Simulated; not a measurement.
**KI: a changed input and its effect**

System: KI (2 atoms in the cell).
Method of run A: DFT PBE, scalar-relativistic, plane waves, PAW, no spin polarisation.

The structure derives from an entry of the Crystallography Open Database. Text and figures count atoms from 1; the logs count them from 0 in places.

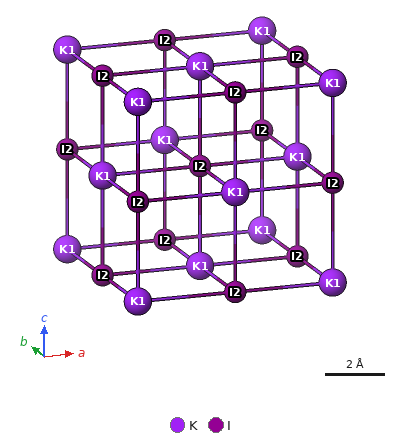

**Figure 1.** The structure as given in the input (ball-and-stick view of the cell 4 times as large as that of the calculation, set on its symmetry axes, seen slightly off an axis; atoms are numbered from 1 in the order of the input).

**Input file, run A**
```yaml
crystal:
  lattice:
    - [0.0, 3.5409682945, 3.5409682945]
    - [3.5409682945, 0.0, 3.5409682945]
    - [3.5409682945, 3.5409682945, 0.0]
  atoms:
    - { symbol: K, position: [0.0, 0.0, 0.0] }
    - { symbol: I, position: [0.5, 0.5, 0.5] }
basis:
  ecutwfc: 420
  ecutrho_ratio: 4
kpoints:
  mp_grid: { grid: [8, 8, 8] }
hamiltonian:
  xc: pbe
scf:
  occupations: { method: gaussian, width: 0.05 }
output:
  forces: true
  stress: true
  eigenvalues: true
```

Launched with:
```bash
dft run input.yaml --threads 8 --pin off --max-ram 15360MiB --backend cpu --events-out ev --progress --plain --runs-dir out
```

Hardware: 8 threads of Arm Neoverse V1, 24 GiB of memory available, shared host.

**Output, shortened to warnings, some set-up lines, iterations and results (run A)**
```
Basis set: ecut = 420 eV, 1807 PW (Γ), exchange–correlation on 72×72×72 points (8 copies of the dense FFT grid, shifted against one another)
Symmetry: 48 space group operations
k-points: 29 of 512
Initial density: superposition of atomic densities (neutral atoms: chi_scale 0, normalization atom), corrected by the library's trained network
[...]
SCF iter   1: F=—  HF=-9053.692620 eV  |F-HF|=—  |Δ(HF+E_count)|=         —  Δρ=2.45e-4  dr2=3.26e-5  ethr=1.77e-3  ⟨swp⟩=7.2  Hψ=2928  notcnv=0
SCF iter   2: F=—  HF=-9053.692057 eV  |F-HF|=—  |Δ(HF+E_count)|=   5.63e-4  Δρ=2.80e-4  dr2=1.24e-4  ethr=1.25e-7  ⟨swp⟩=3.6  Hψ=1517  notcnv=0
SCF iter   3: F=—  HF=-9053.692019 eV  |F-HF|=—  |Δ(HF+E_count)|=   3.80e-5  Δρ=1.41e-4  dr2=2.66e-5  ethr=1.25e-7  ⟨swp⟩=2.0  Hψ=870  notcnv=0
SCF iter   4: F=—  HF=-9053.692021 eV  |F-HF|=—  |Δ(HF+E_count)|=   2.22e-6  Δρ=2.31e-5  dr2=6.19e-7  ethr=1.02e-7  ⟨swp⟩=2.0  Hψ=870  notcnv=0
SCF iter   5: F=-9053.692022 eV  HF=-9053.692022 eV  |F-HF|=4.59e-8  |Δ(HF+E_count)|=   1.07e-6  Δρ=5.28e-6  dr2=4.27e-8  ethr=2.38e-9  ⟨swp⟩=2.0  Hψ=871  notcnv=0
SCF iter   6: F=-9053.692022 eV  HF=-9053.692022 eV  |F-HF|=1.01e-8  |Δ(HF+E_count)|=   1.51e-8  Δρ=2.17e-6  dr2=8.62e-9  ethr=1.64e-10  ⟨swp⟩=4.1  Hψ=2282  notcnv=0
SCF 1 converged in 6 iterations: F = -9053.692022 eV  dr2 = 8.62e-9
SCF converged after 6 iterations
Free energy (F): -9053.692022 eV
Harris-Foulkes:  -9053.692022 eV  (|F-HF|=1.01e-8)
Internal energy: -9053.692022 eV  (E = F + TS)
E sigma→0 (E₀):  -9053.692022 eV
Fermi energy:    4.187958 eV
--- Per-component energies (eV) ---
  E_band       = -522.949513
  E_kinetic    = 443.019962
  E_local      = -2838.645766  (includes V_loc(G=0)·N_el)
  E_nonlocal   = -77.401492
  E_hartree    = 1345.469920
  E_xc         = -263.444990
  E_vxc        = -293.747581  (∫ρ·V_xc dr)
  E_paw        = -5599.043358  (= ΣΔE_a)
  E_vpaw       = -447.108854  (= ΣTr[D̂ρ^β])
  E_aug_tail   = 0.000002  (compensation charges beyond the density's cutoff)
  E_ewald      = -2063.646301
  E_smearing   = -0.000000  (= −TS)
  E_closure    = 0.000000  (closes the sum)
  Σ components = -9053.692022   (vs F -9053.692022, Δ=0.00e0)
--- Forces (eV/Å), atoms counted from 1 ---
  atom   1  K     -0.00000000     0.00000000    -0.00000000
  atom   2  I      0.00000000    -0.00000000    -0.00000000
  max |Σ_I F_I| component: 7.11e-29 eV/Å
--- Stress (GPa, compression-positive) ---
        0.494670       0.000000       0.000000
        0.000000       0.494670       0.000000
       -0.000000       0.000000       0.494670
  P = ⅓ Tr σ = 0.4947 GPa (4.947 kbar)
```

For run B the input was changed thus:
```diff
-    - [0.0, 3.5409682945, 3.5409682945]
-    - [3.5409682945, 0.0, 3.5409682945]
-    - [3.5409682945, 3.5409682945, 0.0]
+    - [0.0, 3.5362595545, 3.5362595545]
+    - [3.5362595545, 0.0, 3.5362595545]
+    - [3.5362595545, 3.5362595545, 0.0]
```

Predict how the results change.

With the same functional and potentials, run B lies 0.6 meV per atom higher. The volume per atom goes from 44.40 to 44.22 Å³. The number of SCF iterations is the same. The plane waves at Γ go from 1807 to 1759.

**Output, shortened to warnings, some set-up lines, iterations and results (run B)**
```
Basis set: ecut = 420 eV, 1759 PW (Γ), exchange–correlation on 72×72×72 points (8 copies of the dense FFT grid, shifted against one another)
Symmetry: 48 space group operations
k-points: 29 of 512
Initial density: superposition of atomic densities (neutral atoms: chi_scale 0, normalization atom), corrected by the library's trained network
[...]
SCF iter   1: F=—  HF=-9053.691505 eV  |F-HF|=—  |Δ(HF+E_count)|=         —  Δρ=2.41e-4  dr2=3.14e-5  ethr=1.77e-3  ⟨swp⟩=7.2  Hψ=2919  notcnv=0
SCF iter   2: F=—  HF=-9053.690913 eV  |F-HF|=—  |Δ(HF+E_count)|=   5.92e-4  Δρ=2.76e-4  dr2=1.20e-4  ethr=1.21e-7  ⟨swp⟩=3.6  Hψ=1510  notcnv=0
SCF iter   3: F=—  HF=-9053.690877 eV  |F-HF|=—  |Δ(HF+E_count)|=   3.64e-5  Δρ=1.39e-4  dr2=2.59e-5  ethr=1.21e-7  ⟨swp⟩=2.0  Hψ=870  notcnv=0
SCF iter   4: F=—  HF=-9053.690880 eV  |F-HF|=—  |Δ(HF+E_count)|=   2.64e-6  Δρ=2.25e-5  dr2=5.74e-7  ethr=9.95e-8  ⟨swp⟩=2.0  Hψ=870  notcnv=0
SCF iter   5: F=-9053.690881 eV  HF=-9053.690881 eV  |F-HF|=5.02e-8  |Δ(HF+E_count)|=   1.08e-6  Δρ=5.66e-6  dr2=4.66e-8  ethr=2.21e-9  ⟨swp⟩=2.0  Hψ=871  notcnv=0
SCF iter   6: F=-9053.690881 eV  HF=-9053.690881 eV  |F-HF|=1.28e-8  |Δ(HF+E_count)|=   1.60e-8  Δρ=2.47e-6  dr2=1.08e-8  ethr=1.79e-10  ⟨swp⟩=4.1  Hψ=2284  notcnv=0
SCF 1 converged in 6 iterations: F = -9053.690881 eV  dr2 = 1.08e-8
SCF converged after 6 iterations
Free energy (F): -9053.690881 eV
Harris-Foulkes:  -9053.690881 eV  (|F-HF|=1.28e-8)
Internal energy: -9053.690881 eV  (E = F + TS)
E sigma→0 (E₀):  -9053.690881 eV
Fermi energy:    4.223771 eV
--- Per-component energies (eV) ---
  E_band       = -522.148105
  E_kinetic    = 443.061564
  E_local      = -2833.984024  (includes V_loc(G=0)·N_el)
  E_nonlocal   = -77.395746
  E_hartree    = 1343.531811
  E_xc         = -263.462972
  E_vxc        = -293.772435  (∫ρ·V_xc dr)
  E_paw        = -5599.047339  (= ΣΔE_a)
  E_vpaw       = -447.114852  (= ΣTr[D̂ρ^β])
  E_aug_tail   = -0.000004  (compensation charges beyond the density's cutoff)
  E_ewald      = -2066.394168
  E_smearing   = -0.000000  (= −TS)
  E_closure    = 0.000000  (closes the sum)
  Σ components = -9053.690881   (vs F -9053.690881, Δ=0.00e0)
--- Forces (eV/Å), atoms counted from 1 ---
  atom   1  K     -0.00000000    -0.00000000    -0.00000000
  atom   2  I      0.00000000    -0.00000000     0.00000000
  max |Σ_I F_I| component: 7.87e-29 eV/Å
--- Stress (GPa, compression-positive) ---
        0.546533      -0.000000      -0.000000
        0.000000       0.546533       0.000000
        0.000000      -0.000000       0.546533
  P = ⅓ Tr σ = 0.5465 GPa (5.465 kbar)
```

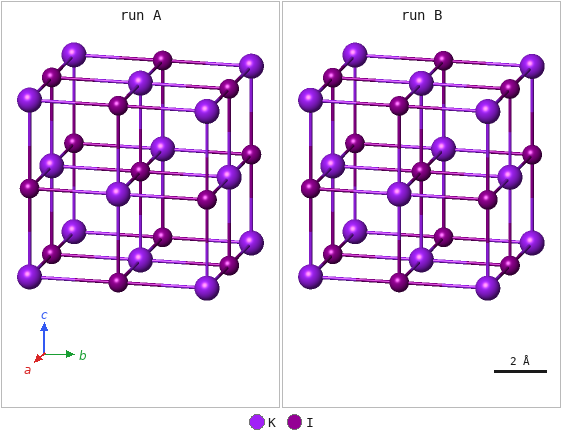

**Figure 2.** The two input geometries at one scale (ball-and-stick view of the cell 4 times as large as that of the calculation, set on its symmetry axes, seen slightly off an axis). No atom moves by more than 0.005 Å relative to the cell. The drawn cell changes as follows: a = b = c 7.082 → 7.073 Å (−0.1 %); the volume changes by −0.4 %. Among the contacts that change: I–K 3.541 → 3.536 Å.

**The two runs side by side**

| quantity | run A | run B |
| --- | --- | --- |
| outcome | converged | converged |
| free energy per atom (eV) | −4526.8460 | −4526.8454 |
| gap on the mesh (eV) | 3.95 | 3.96 |
| pressure (GPa) | 0.49 | 0.55 |
| volume per atom (Å³) | 44.40 | 44.22 |
| largest force (eV/Å) | 0.000 | 0.000 |
| SCF iterations | 6 | 6 |
| irreducible k-points | 29 | 29 |
| plane waves at Γ | 1807 | 1759 |
| wall time (shared host) | 0.6 s | 0.62 s |
